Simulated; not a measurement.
## Single-point calculation of TaTc

The run: single-point calculation of TaTc (Pm-3m, 2 atoms in the cell). Method and program: DFT, r2SCAN, plane waves, PAW, no spin polarisation.

The structure derives from an entry of the Crystallography Open Database.

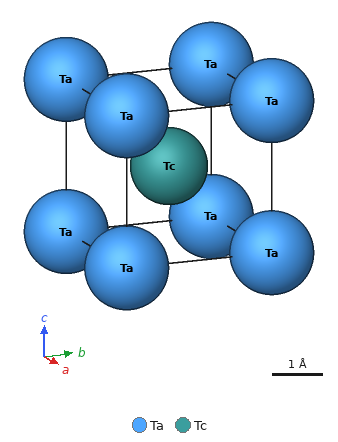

*The structure as given in the input (spheres-only view of the cell of the calculation, seen slightly off an axis). An atom can appear more than once, as a periodic image.*

### Input file
```yaml
crystal:
  lattice:
    - [3.1719985275, 0.0, 0.0]
    - [0.0, 3.1719985275, 0.0]
    - [0.0, 0.0, 3.1719985275]
  atoms:
    - { symbol: Ta, position: [0.0, 0.0, 0.0] }
    - { symbol: Tc, position: [0.5, 0.5, 0.5] }
basis:
  ecutwfc: 600
  ecutrho_ratio: 5
kpoints:
  mp_grid: { grid: [10, 10, 10] }
hamiltonian:
  xc: r2scan
scf:
  occupations: { method: gaussian, width: 0.05 }
output:
  forces: true
  stress: true
accuracy: medium
```

Hardware: 4 threads of Arm Neoverse V2, 112 GiB of memory available, shared host.

Run as:
```bash
dft run input.yaml --threads 4 --pin off --max-ram 9216MiB --backend cpu --events-out ev --progress --plain --runs-dir out
```

### Output
```
Engine: dft, aarch64-unknown-linux-gnu
Pseudopotentials: kind: paw
Pseudopotential: Ta, paw, valence charge 13, recommended cutoff 500 eV (meta_gga), Ta.paw
Pseudopotential: Tc, paw, valence charge 15, recommended cutoff 500 eV (normal), Tc.paw
Functional definition: r2SCAN
  parameter k0 = 0.174
  parameter k1 = 0.065
  parameter a1 = 4.9479
  exchange = r2scan_x(k0 = k0, k1 = k1, a1 = a1)
  correlation = r2scan_c
Crystal: 2 atoms, lattice volume = 31.915 Å³
Basis set: ecut = 600 eV, 1045 PW (Γ), exchange–correlation on 120×120×120 points (64 copies of the dense FFT grid, shifted against one another)
Bands: 18, of which v1, the nominal top of the filled ones, is band 14 counted from 1 (13 counted from 0)
Symmetry: 48 space group operations
Space group: Pm-3m (ITA 221), of the structure as read, at distance tolerance 3.2e-5 Å
k-points: 56 of 1000
Non-local potential: Ta, projectors of the file, l = 0: 3, l = 1: 2, l = 2: 2, l = 3: 1
Non-local potential: Tc, projectors of the file, l = 0: 3, l = 1: 3, l = 2: 2, l = 3: 2
PAW form: soft (Blöchl's): semilocal exchange-correlation on the pseudo side does not see the compensation charge
PAW frozen core: Ta, regenerated for the run's functional (the file was generated under x = pbe(κ = 0.804, μ = 0.2195149727645171), c = pbe(β = 0.06672455060314922))
PAW frozen core: Tc, regenerated for the run's functional (the file was generated under x = pbe(κ = 0.804, μ = 0.2195149727645171), c = pbe(β = 0.06672455060314922))
PAW one-centre angular grid: Ta, 590 points (default); XC on 160 Gauss nodes
PAW one-centre angular grid: Tc, 590 points (default); XC on 160 Gauss nodes
Initial density: superposition of atomic densities (chi_scale 0.1, normalization cell, long waves kept (reshape's long-wave potential 0.00 eV rms))
Initial wavefunctions: pseudopotential atomic-orbital guess
Functional: x = r2scan, c = r2scan; τ floored in thin density (d = 2e-4 eV/Å³)
SCF iter   1: F=—  HF=-15355.153504 eV  |F-HF|=—  |Δ(HF+E_count)|=         —  Δρ=6.71e-2  dr2=9.52e-1  dr2_τ=1.01e-1  ethr=3.10e-3  ⟨swp⟩=5.6  Hψ=4377  notcnv=0
preconditioner: auto → none  [metal: Δε(μ)=0.002 eV  Ē_g=5.665 eV  σ=0.050 eV  W_gap=0.02  n_scr=6 (ndim 8)  ℏωp=22.8 eV  f_vac=0.000  D(μ)=0.29/eV (n_scr^D=0)  sad-step TF]
SCF iter   2: F=—  HF=-15355.089584 eV  |F-HF|=—  |Δ(HF+E_count)|=   6.39e-2  Δρ=3.82e-2  dr2=3.37e-1  dr2_τ=3.77e-2  ethr=3.10e-3  ⟨swp⟩=2.5  Hψ=2029  notcnv=0  defer=3
SCF iter   3: F=—  HF=-15355.575766 eV  |F-HF|=—  |Δ(HF+E_count)|=   4.86e-1  Δρ=7.67e-2  dr2=3.76e0  dr2_τ=5.48e-1  ethr=1.20e-3  ⟨swp⟩=3.2  Hψ=2093  notcnv=0  defer=3  recentre
SCF iter   4: F=—  HF=-15355.079817 eV  |F-HF|=—  |Δ(HF+E_count)|=   4.96e-1  Δρ=6.22e-3  dr2=7.22e-3  dr2_τ=1.32e-3  ethr=1.20e-3  ⟨swp⟩=2.9  Hψ=2099  notcnv=0  defer=3
SCF iter   5: F=—  HF=-15355.083233 eV  |F-HF|=—  |Δ(HF+E_count)|=   3.42e-3  Δρ=1.33e-3  dr2=3.39e-4  dr2_τ=1.48e-4  ethr=2.58e-5  ⟨swp⟩=2.4  Hψ=1925  notcnv=0  defer=3
SCF iter   6: F=—  HF=-15355.083137 eV  |F-HF|=—  |Δ(HF+E_count)|=   9.65e-5  Δρ=1.72e-4  dr2=2.41e-6  dr2_τ=8.93e-7  ethr=1.21e-6  ⟨swp⟩=2.0  Hψ=1678  notcnv=0  defer=3
SCF iter   7: F=—  HF=-15355.083141 eV  |F-HF|=—  |Δ(HF+E_count)|=   4.35e-6  Δρ=3.02e-5  dr2=1.43e-7  dr2_τ=9.81e-8  ethr=8.61e-9  ⟨swp⟩=2.0  Hψ=1700  notcnv=0  defer=3
SCF iter   8: F=-15355.083141 eV  HF=-15355.083141 eV  |F-HF|=1.15e-9  |Δ(HF+E_count)|=   2.34e-8  Δρ=3.29e-6  dr2=3.67e-9  dr2_τ=5.59e-10  ethr=3.57e-10  ⟨swp⟩=4.8  Hψ=3282  notcnv=0
SCF 1 converged in 8 iterations: F = -15355.083141 eV  dr2 = 3.67e-9
  greatest PAW one-centre occupation: 0.998 electrons in one spin orbital (limit 2), on the Ta atom at site 0 (counted from 0), in its partial waves of l = 0
SCF converged after 8 iterations
Free energy (F): -15355.083141 eV
Harris-Foulkes:  -15355.083141 eV  (|F-HF|=1.15e-9)
Internal energy: -15355.082541 eV  (E = F + TS)
E sigma→0 (E₀):  -15355.082841 eV
Entropy (-TS):   -0.000600 eV (-0.300 meV/atom)
Fermi energy:    20.961357 eV
--- Per-component energies (eV) ---
  E_band       = -181.542378
  E_kinetic    = 990.380574
  E_local      = -1767.417800  (includes V_loc(G=0)·N_el)
  E_nonlocal   = 298.502135
  E_hartree    = 528.538665
  E_xc         = -439.634065
  E_vxc        = -554.902648  (∫ρ·V_xc dr)
  E_paw        = -11717.153084  (= ΣΔE_a)
  E_vpaw       = -238.709358  (= ΣTr[D̂ρ^β])
  E_aug_tail   = -0.000001  (compensation charges beyond the density's cutoff)
  E_vtau       = 33.525917  (kinetic-family band-sum trace: ∫τ·v_τ [+ j·A + Jᵃ·Aᵃ] dr)
  E_ewald      = -3247.299142
  E_core_change = -0.999822  (= ΣΔE_core)
  E_smearing   = -0.000600  (= −TS)
  E_closure    = -0.000000  (closes the sum)
  Σ components = -15355.083141   (vs F -15355.083141, Δ=0.00e0)
--- Forces (eV/Å), atoms counted from 1 ---
  atom   1  Ta    -0.00000000     0.00000000     0.00000000
  atom   2  Tc     0.00000000    -0.00000000    -0.00000000
  max |Σ_I F_I| component: 5.11e-29 eV/Å
--- Stress (GPa, compression-positive) ---
       -0.123338      -0.000000       0.000000
       -0.000000      -0.123338       0.000000
        0.000000       0.000000      -0.123338
  P = ⅓ Tr σ = -0.1233 GPa (-1.233 kbar)
```

### Key numbers

| quantity | value |
| --- | --- |
| outcome | converged |
| space group (tolerance 0.01 Å) | Pm-3m (221) |
| electrons treated | 28 |
| free energy | −15355.0831 eV |
| Fermi energy | 20.961 eV |
| pressure | −0.12 GPa |
| largest force (length of the vector) | under 0.001 eV/Å |
| wall time | 2.3 s (CPU time 7.4 s) |
| peak memory | 0.48 GiB |

Settings chosen away from the usual ones: accuracy = "medium". Spin–orbit coupling is left out, which matters for Ta.
